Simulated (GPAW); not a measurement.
# Paramagnetic NMR shifts of CuH₂O₂ against temperature

CuH₂O₂ (space group Cc, No. 9). Each Cu ion has spin 1/2; the little of its spin density that sits at the other nuclei shifts their NMR lines. That density was computed in GPAW with revPBE (U = 6 eV on Cu), relaxed atoms and all moments parallel, and scaled down to the polarisation that a field gives above the ordering temperature, as S(S + 1)/(T − θ), with θ set to zero, which leaves the size of the shifts rough.

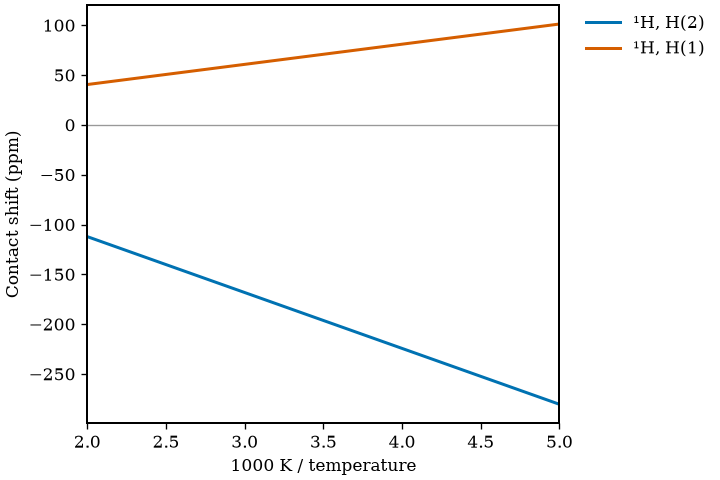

Of the nuclei drawn, H(2) shifts most, from −255 ppm at 220 K to −117 ppm at 480 K. Nearest Cu atoms: two at 2.46 Å from H(2); four at 2.63 Å from H(1). With θ = 0 the plot gives straight lines through the origin (Curie's law). Where the moments couple, real lines miss it. O is not drawn. Where the shift is negative, as on H(2), the spin density at the nucleus points against the moments. Ordinary chemical shifts hardly change with temperature, so such a plot tells the two apart. Orbital shifts and those from an anisotropic g aren't included. The structure is taken as given: this run doesn't tell whether it is the form that the compound takes at room conditions.

Measured cost: 2.7 min on 4 MPI ranks of Arm Neoverse V1, shared host (GPAW, SCF, revPBE+U, spin-polarised, CuH2O2, 10 atoms, k-mesh 7×7×4, cutoff 500 eV).
